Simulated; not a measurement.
# Single-point calculation of PbTe

System: PbTe (Fm-3m, 2 atoms in the cell).
Method: DFT PBE+D3(BJ), scalar-relativistic, plane waves, PAW, no spin polarisation.

The structure derives from an entry of the Crystallography Open Database.

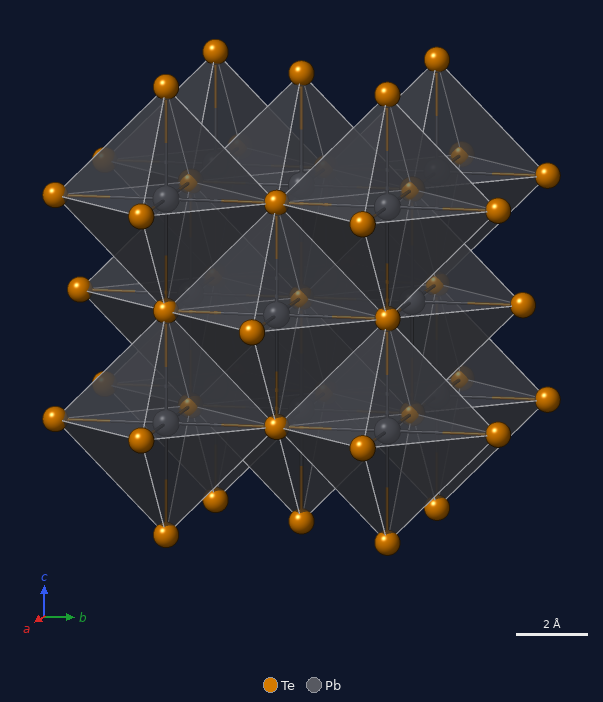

*The structure (polyhedral view of the cell 4 times as large as that of the calculation, set on its symmetry axes, seen slightly off an axis; polyhedra are completed across the faces of the cell).*

Input
```yaml
crystal:
  lattice:
    - [0.0, 3.231, 3.231]
    - [3.231, 0.0, 3.231]
    - [3.231, 3.231, 0.0]
  atoms:
    - { symbol: Te, position: [0.5, 0.5, 0.5] }
    - { symbol: Pb, position: [0.0, 0.0, 0.0] }
basis:
  ecutwfc: 420
kpoints:
  mp_grid: { grid: [6, 6, 6] }
hamiltonian:
  xc: pbe
  dispersion: d3bj
scf:
  occupations: { method: gaussian, width: 0.1 }
output:
  forces: true
  stress: true
  eigenvalues: true
```

Hardware: 2 threads of Intel Xeon @ 2.50GHz (Skylake/Cascade Lake), 16 GiB of memory available, shared host.

Command:
```bash
dft run input.yaml --threads 2 --pin off --max-ram 5120MiB --backend cpu --events-out ev --progress --plain --runs-dir out
```

What the program printed
```
Engine: dft, x86_64-unknown-linux-gnu
Pseudopotentials: kind: paw
Pseudopotential: Te, paw, valence charge 16, recommended cutoff 420 eV (normal), Te.paw
Pseudopotential: Pb, paw, valence charge 14, recommended cutoff 420 eV (normal), Pb.paw
Functional definition: PBE
  parameter kappa = 0.804
  parameter beta = 0.06672455060314922
  exchange = pbe_x(kappa = kappa, mu = beta*pi^2/3)
  correlation = pbe_c(beta = beta)
Crystal: 2 atoms, lattice volume = 67.459 Å³
Basis set: ecut = 420 eV, 1363 PW (Γ), exchange–correlation on 64×64×64 points (8 copies of the dense FFT grid, shifted against one another)
Bands: 19, of which v1, the nominal top of the filled ones, is band 15 counted from 1 (14 counted from 0)
Symmetry: 48 space group operations
Space group: Fm-3m (ITA 225), of the structure as read, at distance tolerance 4.1e-5 Å
k-points: 16 of 216
Non-local potential: Te, projectors of the file, l = 0: 2, l = 1: 2, l = 2: 2, l = 3: 2
Non-local potential: Pb, projectors of the file, l = 0: 2, l = 1: 2, l = 2: 2, l = 3: 2
PAW form: soft (Blöchl's): semilocal exchange-correlation on the pseudo side does not see the compensation charge
PAW one-centre angular grid: Te, 590 points (default); XC on 64 Gauss nodes
PAW one-centre angular grid: Pb, 590 points (default); XC on 64 Gauss nodes
Initial density: superposition of atomic densities (neutral atoms: chi_scale 0, normalization atom), corrected by the library's trained network
Initial wavefunctions: pseudopotential atomic-orbital guess
Functional: x = pbe(κ = 0.804, μ = 0.2195149727645171), c = pbe(β = 0.06672455060314922)
SCF iter   1: F=—  HF=-18887.971750 eV  |F-HF|=—  |Δ(HF+E_count)|=         —  Δρ=4.96e-4  dr2=1.52e-4  ethr=1.77e-3  ⟨swp⟩=6.4  Hψ=1555  notcnv=0
preconditioner: auto → none  [insulator: Δε(μ)=0.728 eV  Ē_g=14.736 eV  σ=0.100 eV  W_gap=1.00  n_scr=14 (ndim 8)  ℏωp=20.2 eV  f_vac=0.014  D(μ)=0.00/eV (n_scr^D=0)  ε∞_Penn≈2.9]
SCF iter   2: F=—  HF=-18887.970058 eV  |F-HF|=—  |Δ(HF+E_count)|=   1.69e-3  Δρ=3.68e-4  dr2=7.71e-5  ethr=5.08e-7  ⟨swp⟩=3.2  Hψ=819  notcnv=0
SCF iter   3: F=—  HF=-18887.970060 eV  |F-HF|=—  |Δ(HF+E_count)|=   1.50e-6  Δρ=1.79e-4  dr2=1.41e-5  ethr=2.57e-7  ⟨swp⟩=2.0  Hψ=425  notcnv=0
SCF iter   4: F=—  HF=-18887.970085 eV  |F-HF|=—  |Δ(HF+E_count)|=   2.56e-5  Δρ=6.15e-5  dr2=2.84e-6  ethr=4.71e-8  ⟨swp⟩=2.0  Hψ=544  notcnv=0
SCF iter   5: F=—  HF=-18887.970084 eV  |F-HF|=—  |Δ(HF+E_count)|=   1.43e-6  Δρ=2.93e-5  dr2=7.17e-7  ethr=9.45e-9  ⟨swp⟩=2.0  Hψ=539  notcnv=0
SCF iter   6: F=-18887.970084 eV  HF=-18887.970084 eV  |F-HF|=1.02e-7  |Δ(HF+E_count)|=   2.16e-7  Δρ=1.06e-5  dr2=8.53e-8  ethr=3.33e-10  ⟨swp⟩=4.4  Hψ=1617  notcnv=0
SCF 1 converged in 6 iterations: F = -18887.970084 eV  dr2 = 8.53e-8
  greatest PAW one-centre occupation: 0.998 electrons in one spin orbital (limit 2), on the Te atom at site 0 (counted from 0), in its partial waves of l = 2
```

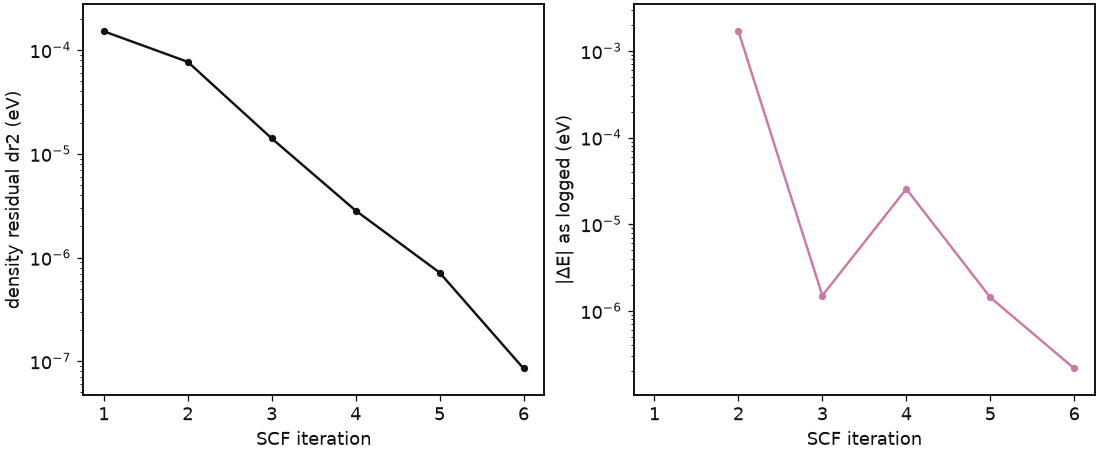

*Convergence of the self-consistent field: density residual dr2 and size of the energy change against the SCF iteration.*

The residual falls at every step.

```
SCF converged after 6 iterations
Free energy (F): -18887.970084 eV
Harris-Foulkes:  -18887.970084 eV  (|F-HF|=1.02e-7)
Internal energy: -18887.970084 eV  (E = F + TS)
E sigma→0 (E₀):  -18887.970084 eV
Fermi energy:    9.070649 eV
--- Per-component energies (eV) ---
  E_band       = -316.500578
  E_kinetic    = 468.379755
  E_local      = -2385.423883  (includes V_loc(G=0)·N_el)
  E_nonlocal   = 39.818631
  E_hartree    = 1255.099618
  E_xc         = -345.575531
  E_vxc        = -237.128235  (∫ρ·V_xc dr)
  E_paw        = -15066.544446  (= ΣΔE_a)
  E_vpaw       = -712.327870  (= ΣTr[D̂ρ^β])
  E_aug_tail   = -0.000145  (compensation charges beyond the density's cutoff)
  E_ewald      = -2852.919164
  E_disp       = -0.804917  (pairwise vdW)
  E_smearing   = -0.000000  (= −TS)
  E_closure    = 0.000000  (closes the sum)
  Σ components = -18887.970084   (vs F -18887.970084, Δ=0.00e0)
--- Forces (eV/Å), atoms counted from 1 ---
  atom   1  Te     0.00000000    -0.00000000     0.00000000
  atom   2  Pb    -0.00000000     0.00000000    -0.00000000
  max |Σ_I F_I| component: 4.08e-29 eV/Å
--- Stress (GPa, compression-positive) ---
        0.160314       0.000000      -0.000000
        0.000000       0.160314       0.000000
       -0.000000      -0.000000       0.160314
  P = ⅓ Tr σ = 0.1603 GPa (1.603 kbar)
--- Band table (eV; the first three rows and the last of 16) ---
  k-point 0: bands = ["-27.4577", "-27.4577", "-27.4523", "-27.4523", "-27.4523", "-8.0291", "-8.0291", "-8.0207", "-8.0207", "-8.0207", "-3.3200", "3.1123", "7.3511", "7.3511", "7.3511", "12.7788", "12.7788", "12.7788", "14.5195"]
  k-point 1: bands = ["-27.4577", "-27.4577", "-27.4522", "-27.4522", "-27.4522", "-8.0327", "-8.0327", "-8.0200", "-8.0168", "-8.0168", "-3.0839", "2.3820", "7.4227", "7.4227", "7.7438", "11.6013", "11.8433", "11.8433", "14.3704"]
  k-point 2: bands = ["-27.4576", "-27.4576", "-27.4521", "-27.4519", "-27.4519", "-8.0409", "-8.0409", "-8.0190", "-8.0080", "-8.0080", "-2.4398", "0.9847", "7.6361", "7.6361", "8.3238", "10.1635", "10.5540", "10.5540", "15.3162"]
  k-point 15: bands = ["-27.4579", "-27.4574", "-27.4522", "-27.4517", "-27.4514", "-8.0792", "-8.0272", "-8.0221", "-8.0043", "-7.9949", "-1.5279", "0.8885", "4.5360", "5.3554", "7.4439", "11.5005", "13.0305", "14.6907", "14.7421"]
```

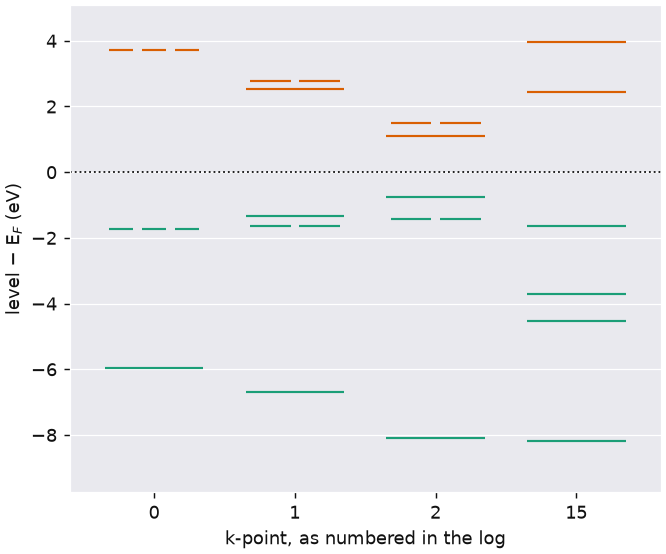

*Kohn–Sham levels near the Fermi level (dotted) at the few k-points that the log prints; levels within 0.02 eV of each other stand side by side.*

Among these points the highest filled and lowest empty levels are 1.84 eV apart; the gap on the full mesh, 0.73 eV, has an edge at a point that isn't printed.

Key numbers

```json
{"quantity": "outcome", "value": "converged"}
{"quantity": "space group (tolerance 0.01 Å)", "value": "Fm-3m (225)"}
{"quantity": "electrons treated", "value": "30"}
{"quantity": "free energy", "value": "−18887.9701 eV"}
{"quantity": "Fermi energy", "value": "9.071 eV"}
{"quantity": "gap on the k-point mesh", "value": "0.73 eV"}
{"quantity": "pressure", "value": "0.16 GPa"}
{"quantity": "largest force (length of the vector)", "value": "under 0.001 eV/Å"}
{"quantity": "wall time", "value": "0.9 s (CPU time 1.6 s)"}
{"quantity": "peak memory", "value": "0.46 GiB"}
```

Notes

Spin–orbit coupling is left out, which matters for Pb.
